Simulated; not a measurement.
# The substitutional impurity Ga_C in C (Fd-3m) at charge 0, part 2 of 2

How does the lattice of C (Fd-3m) respond to Ga_C at charge 0, and which states lie at the filling edge? The model is a cell of 128 host atoms with 1 C taken out and 1 Ga put in.

Plane-wave PAW DFT, PBEsol; relaxation and single points of a defect supercell.

So far: Set-up; Relaxation, PBEsol.

### 2. Relaxation, PBEsol (continued)

Level of this step: plane-wave PAW DFT, PBEsol; relaxation of all atoms of a defect supercell; PAW set soft_1.

The steps of the relaxation:

```csv
step,energy less that of the first step (eV),largest force component (eV/Å)
1,0.0000,11.2558
2,-10.2797,4.7317
3,-12.1452,2.3378
4,-12.6336,0.8254
5,-11.3935,3.0702
6,-12.6752,0.0722
7,-12.6766,0.0256
8,-12.6767,0.0090
9,-12.6767,0.0048
10,-12.6767,0.0030
11,-12.6767,0.0033
12,-12.6767,0.0054
```

Relaxation step 5 was tried and not accepted.

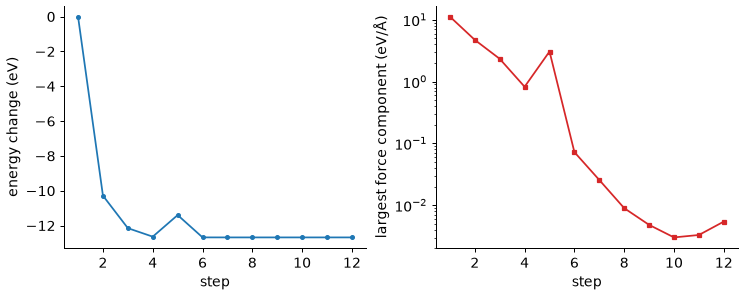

Energy and largest force along the relaxation.

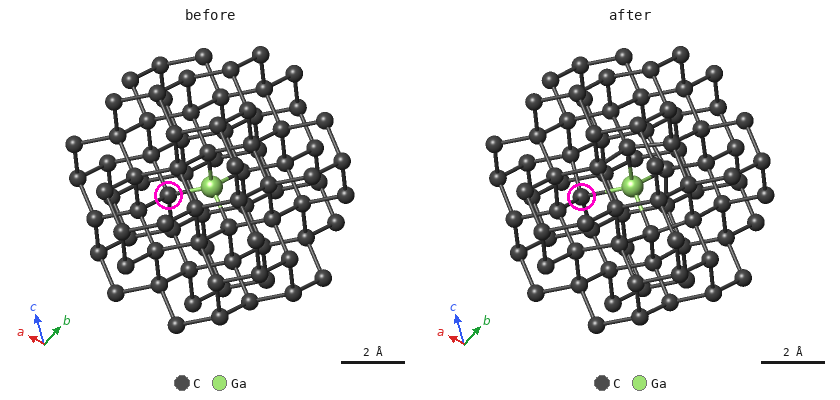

Before and after: the atoms that start within 5 Å of the centre. C78, which moves most, is ringed if it is among them.

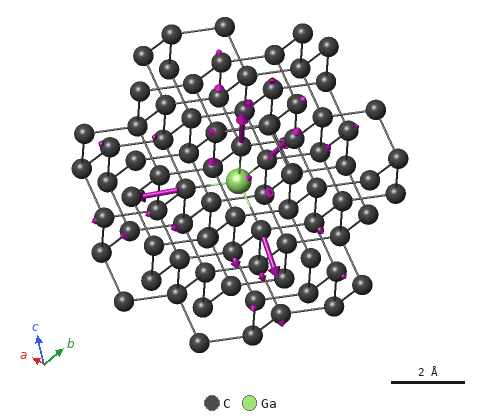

Displacements in the relaxation from the typed sites near the centre, exaggerated, the mean shift taken out; the longest in the cell stands for 0.26 Å.

The atoms that moved most (Å, from the sites as typed, ahead of the random displacement, the mean shift of all atoms taken out):

| atom | dx | dy | dz | length |
| --- | --- | --- | --- | --- |
| C78 | -0.154 | 0.138 | -0.154 | 0.258 |
| C84 | -0.160 | -0.129 | 0.134 | 0.245 |
| C54 | 0.134 | -0.129 | -0.159 | 0.245 |
| C86 | 0.139 | 0.145 | 0.139 | 0.244 |
| C55 | 0.040 | -0.023 | -0.040 | 0.061 |
| C115 | -0.040 | -0.023 | 0.040 | 0.061 |
| C93 | 0.036 | 0.023 | 0.036 | 0.056 |
| C87 | 0.038 | 0.033 | 0.024 | 0.056 |

The largest force component ends at 0.0054 eV/Å, within the tolerance of 0.02 eV/Å. The energy fell by 12.68 eV, counted from the randomly displaced start.

Neighbours of Ga85 at the end:

```csv
atom,distance (Å)
C86,1.768
C54,1.777
C84,1.778
C78,1.824
C91,2.530
C61,2.530
C93,2.538
C87,2.558
C117,2.558
C79,2.560
C109,2.560
C53,2.567
C83,2.568
C55,2.570
C115,2.570
C77,2.579
```

### 3. Single point

Defect states can disperse in a cell of this size, so the energy is taken again at a 2×2×2 shifted mesh, on the relaxed structure. This run also reports how far each state near the gap is spread, and the spin density at the nuclei.

The sampling is now a 2×2×2 shifted mesh.

The input, q0_M1.point/input.yaml:

```yaml
crystal:
  checkpoint: "../q0_M1.relax.run"
  host: checkpoint
basis:
  ecutwfc: 420
  xc_grid: 2
hamiltonian:
  xc: pbesol
  pseudopotentials: { kind: paw, paw: { folder: soft_1 }, xc_functional: pbe }
kpoints:
  mp_grid: { grid: [2, 2, 2], shift: [0.5, 0.5, 0.5] }
magnetization:
  spin_polarized: true
  initial_magnetization: 1
  spin_locking: { lock_magnetization: hard }
scf:
  occupations: { method: fermi_dirac, width: 0.01 }
  max_iter: 80
output:
  forces: true
  eigenvalues: true
  charged_corrections:
    epsilon: 5.87
    static_epsilon: 5.87
    defect_position: [0.5, 0.5, 0.5]
  eigenstates: { localisation: true }
  populations: true
  efg: {}
checkpoint:
  read: "../q0_M1.relax.run"
  write: "../q0_M1.point.run"
  compress: false
  write_wavefunctions: false
  write_every: 100000
```

On the command line:

```bash
$ dft run input.yaml --threads 4 --pin off --max-ram 7536MiB --backend cpu --events-out ev --progress --plain --runs-dir out
```

Numbers of over 12 decimals in the logs are rounded to 6 here.

The log of the run:

```text
[...]
crystal.checkpoint: the structure is that of <dir>, a `relax` run, at its step 12: its result, under pbesol at a charge of 0 e; 128 atoms read, 0 with a starting moment; crystal.structure_sha256 for this input is
[...]
Crystal: 128 atoms, lattice volume = 718.100 Å³
Basis set: ecut = 420 eV, 14163 PW (Γ), exchange–correlation on 144×144×144 points (8 copies of the dense FFT grid, shifted against one another)
Bands: 389, of which v1, the nominal top of the filled ones, is band 261 counted from 1 (260 counted from 0)
Symmetry: 1 space group operations
[...]
k-points: 4 of 8 (time reversal used)
[...]
Stability of the state it starts from, as read at its close in the collinear treatment: not read negative (Ritz values of 1 − χ₀K, real part plus size of imaginary part, from 0.92 to 4.2, by its mixing steps under no symmetry); [...]
Starting moments: Σ|m| = 1 μB on 128 of 128 sites; this step starts from the density that it was given
[...]
iter 1 solved again at ethr=1.82e-5 eV; its pass at ethr=3.10e-3 eV (dr2=9.47e-2 eV) is discarded
[...]
SCF iter   9: F=-35061.462840 eV  HF=-35061.462840 eV  |F-HF|=1.67e-10  |Δ(HF+E_count)|=   1.46e-9  Δρ=1.46e-7 (↑1.39e-7 ↓1.46e-7)  dr2=3.48e-10  dr2_m=5.35e-11  M=1.000 μB ∫|m|=1.038 μB  ethr=1.00e-12  ⟨swp⟩=2.5  Hψ=5236  notcnv=0
SCF 1 converged in 9 iterations: F = -35061.462840 eV  dr2 = 3.48e-10
[...]
SCF converged after 9 iterations
[...]
Magnetization: 1.0000 μB (261.0000 up, 260.0000 down)
Absolute magnetization: 1.0399 μB (∫|ρ↑−ρ↓|, with the PAW one-centre terms)
[...]
Per-site moments (μB) at R_I (Å): [(0.000245622, 0.634250), (0.00113653, 0.634056), (0.000197188, 0.633821), [... 125 left out ...]
Free energy (F): -35061.462840 eV
[...]
Internal energy: -35061.462784 eV  (E = F + TS)
E sigma→0 (E₀):  -35061.462812 eV
Entropy (-TS):   -0.000055 eV (-0.000 meV/atom)
Fermi energy:    14.020425 (↑ 16.032893, ↓ 13.993152) eV
[...]
--- Forces (eV/Å), atoms counted from 1 ---
  atom   1  C      0.02744958     0.04825299     0.02745325
  atom   2  C     -0.02626052    -0.04803066    -0.02659911
  [... 51 atoms left out ...]
  atom  54  C      0.16855574    -0.52167586     0.09157014
  [... 6 atoms left out ...]
  atom  61  C     -0.08033654     0.16547097    -0.09283155
  [... 15 atoms left out ...]
  atom  77  C     -0.07315529     0.08166838    -0.07010027
  atom  78  C      0.31945887    -0.18605688     0.30744299
  atom  79  C     -0.13423054     0.19476956    -0.09720323
  [... 4 atoms left out ...]
  atom  84  C      0.11287524    -0.51348421     0.15829669
  atom  85  Ga    -0.18691501     0.46461616    -0.17303113
  atom  86  C     -0.05024719    -0.09227962    -0.05076294
  [... 4 atoms left out ...]
  atom  91  C     -0.10586190     0.15822609    -0.07050890
  [... 17 atoms left out ...]
  atom 109  C     -0.09527385     0.19019151    -0.12296364
  [... 19 atoms left out ...]
  max |Σ_I F_I| component: 6.58e-6 eV/Å
--- PAW observables at the nuclei: V_zz in 10²¹ V/m², potentials from the cell's mean, atoms counted from 1 ---
  [... 106 lines on atoms farther from the defect left out ...]
  atom  54  C  V_zz =    -3.094050   η = 0.1314   by run symmetry: allowed
            electrostatic potential = -420.915714 V   contact ρ = 859.830675 e/Å³   contact ρ_s (e/Å³): all electrons +0.028947, valence +0.114521
  [... 12 lines on atoms farther from the defect left out ...]
  atom  61  C  V_zz =    -0.226089   η = 0.2435   by run symmetry: allowed
[...]
atom  77  C  V_zz =    -0.474794   η = 0.2841   by run symmetry: allowed
[...]
atom  78  C  V_zz =    -1.907814   η = 0.1174   by run symmetry: allowed
[...]
atom  79  C  V_zz =    +0.266682   η = 0.9058   by run symmetry: allowed
[...]
atom  84  C  V_zz =    -3.085853   η = 0.1330   by run symmetry: allowed
[...]
atom  85  Ga V_zz =   +12.008810   η = 0.6380   by run symmetry: allowed
[...]
atom  86  C  V_zz =    -4.076236   η = 0.0380   by run symmetry: allowed
[...]
atom  91  C  V_zz =    -0.223088   η = 0.2536   by run symmetry: allowed
[...]
atom 109  C  V_zz =    +0.266457   η = 0.9295   by run symmetry: allowed
[...]
--- Band table (eV; the first three rows and the last of 8) ---
[...]
[... further k-points left out ...]
--- Löwdin populations: 128 sites ---
  site symbol       q [e]    m [muB]
     0      C      3.9871     0.0003
     1      C      3.9867     0.0019
  [... 51 atoms left out ...]
    53      C      4.2304     0.1036
  [... 6 atoms left out ...]
    60      C      3.9742     0.0148
  [... 15 atoms left out ...]
    76      C      3.9756     0.0033
    77      C      4.1764     0.2222
    78      C      3.9749     0.0102
  [... 4 atoms left out ...]
    83      C      4.2299     0.1045
    84     Ga     12.2869     0.0769
    85      C      4.2720     0.0079
  [... 4 atoms left out ...]
    90      C      3.9743     0.0148
  [... 17 atoms left out ...]
   108      C      3.9749     0.0101
  [... 19 atoms left out ...]
  spilling = 0.003195 (of n_electrons = 521.000000)
```

Run time: 5.2 min. Hardware: 4 threads of Arm Neoverse V1, shared host; peak memory 5.6 GiB.

In the SCF lines HF is the Harris–Foulkes energy and dr2 the Hartree energy of the density residual, in eV; the loop may stop once dr2 is under the threshold and the program's other checks hold. Hψ counts applications of the Hamiltonian.

Under PBEsol at a 2×2×2 shifted mesh the largest force component on this structure is 0.52 eV/Å, so it isn't at rest in these settings.

From eigenstates.tsv, first k-point; energies on the run's zero. The participation number counts the atoms that a state is spread over, of 128; bands count from 0.

| spin | band | energy (eV) | occupation | participation | largest share on | share |
| --- | --- | --- | --- | --- | --- | --- |
| down | 253 | 12.331 | 1.00 | 109.9 | C106 | 0.01 |
| down | 254 | 12.358 | 1.00 | 109.3 | C59 | 0.02 |
| down | 255 | 12.713 | 1.00 | 100.7 | C86 | 0.04 |
| down | 256 | 13.105 | 1.00 | 79.1 | C54 | 0.05 |
| down | 257 | 13.143 | 1.00 | 85.3 | C78 | 0.06 |
| down | 258 | 13.773 | 1.00 | 11.6 | C86 | 0.25 |
| down | 259 | 14.065 | 0.00 | 17.5 | C54 | 0.14 |
| down | 260 | 14.271 | 0.00 | 15.1 | C78 | 0.21 |
| down | 261 | 18.187 | 0.00 | 113.8 | C77 | 0.02 |
| down | 262 | 18.194 | 0.00 | 115.8 | C52 | 0.01 |
| down | 263 | 18.243 | 0.00 | 117.1 | C43 | 0.02 |
| up | 255 | 12.702 | 1.00 | 98.6 | C86 | 0.04 |
| up | 256 | 13.061 | 1.00 | 68.9 | C54 | 0.06 |
| up | 257 | 13.073 | 1.00 | 69.6 | C78 | 0.07 |
| up | 258 | 13.721 | 1.00 | 11.9 | C86 | 0.24 |
| up | 259 | 13.945 | 1.00 | 21.1 | C54 | 0.13 |
| up | 260 | 14.048 | 1.00 | 21.3 | C78 | 0.17 |
| up | 261 | 18.178 | 0.00 | 113.7 | C77 | 0.02 |
| up | 262 | 18.186 | 0.00 | 115.9 | C52 | 0.01 |
| up | 263 | 18.234 | 0.00 | 117.4 | C43 | 0.02 |
| up | 264 | 18.253 | 0.00 | 118.8 | C94 | 0.01 |
| up | 265 | 18.263 | 0.00 | 118.3 | C23 | 0.01 |

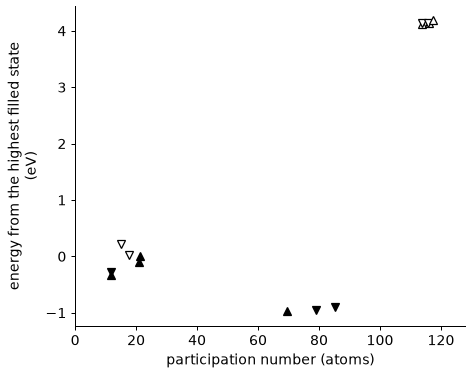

States next to the filling edge at the first k-point: energy against spread. Filled marks are occupied, open marks empty; triangles up and down are the spins.

Valence electrons by atom (Löwdin), nearest atoms first, with the excess over far atoms of the same element, which can also hold differences between inequivalent host sites (the log counts sites from 0):

```csv
atom,distance from the centre (Å),electrons,excess
Ga85,0.03,12.287,-
C84,1.78,4.230,0.243
C86,1.78,4.272,0.285
C54,1.78,4.230,0.244
C78,1.80,4.176,0.190
C109,2.54,3.975,-0.012
C79,2.54,3.975,-0.012
C91,2.55,3.974,-0.013
```

The largest moments in the atoms' spheres: C78 0.10, C84 0.05, C54 0.05, Ga85 0.03, C72 0.02, C102 0.02 μB.

Contact couplings A = (2/3) μ0 ge μB gN μN ρs / (2S h), for each element's most abundant magnetic isotope:

| atom | isotope | distance from the centre (Å) | contact spin density (e/Å³) | A (MHz) |
| --- | --- | --- | --- | --- |
| Ga85 | 69Ga | 0.03 | -0.375 | -59.7 |
| C78 | 13C | 1.80 | 0.0792 | 13.2 |
| C70 | 13C | 3.91 | 0.0491 | 8.2 |
| C72 | 13C | 3.90 | 0.0439 | 7.3 |
| C102 | 13C | 3.90 | 0.0438 | 7.3 |
| C77 | 13C | 2.56 | -0.0327 | -5.4 |
| C109 | 13C | 2.54 | -0.0298 | -5.0 |
| C79 | 13C | 2.54 | -0.0297 | -4.9 |
| C84 | 13C | 1.78 | 0.0293 | 4.9 |
| C54 | 13C | 1.78 | 0.0289 | 4.8 |

### 4. Summary of results

| Quantity | Value |
| --- | --- |
| charge | 0 |
| total moment | 1.00 μB, locked in the input |
| energy gained in the first finished relaxation of this state as set up | 12.68 eV, from the randomly displaced start |
| largest displacement from the ideal sites | 0.26 Å |
| neighbours of Ga85 | C 1.77, C 1.78, C 1.78, C 1.82, C 2.53, C 2.53, C 2.54, C 2.56, C 2.56, C 2.56, C 2.56, C 2.57, C 2.57, C 2.57 Å |
| move of Ga85 off its site | 0.03 Å |
| states at the filling edge | highest filled above lowest empty |

What this shows: At charge 0 the cell relaxes by 12.68 eV from its start (a figure that depends in part on that start) in its first finished relaxation; after the last one (PBEsol) atoms stand up to 0.26 Å from the ideal sites. place-levels (PBEsol) holds charge 0 at 1 μB, and puts (+1/0) at -0.04 eV (with band filling) and (0/−1) at 0.80 eV above the valence top, with a gap of 4.02 eV. The energy fell by 12.677 eV from the randomly displaced start; against the sites as typed, C78 ends farthest off, by 0.26 Å, once the mean shift is taken out. Under PBEsol at a 2×2×2 shifted mesh, the highest filled level lies above the lowest empty one, over k-points or spin channels, under a smearing of 0.01 eV. Limits: PBEsol makes the gap too small and tends to spread out bound carriers; force components of up to 0.52 eV/Å remain in a run at the final settings.

[Logs are printed without paths, hosts, clocks, repeated set-up lines and the standing remarks that a program may print on its own settings, such as how far it seeks lower states.]

[Hosts, paths, dates, database ids (printed as entryN), source tags and the programs' standing remarks are cut or masked in the printed files.]

[A defect's name tells the site on which it was built; relaxed atoms can leave that site.]

[For some hosts the program warned that the k-mesh of the response run may be too coarse for force constants and the static dielectric constant; such warnings are not shown here.]
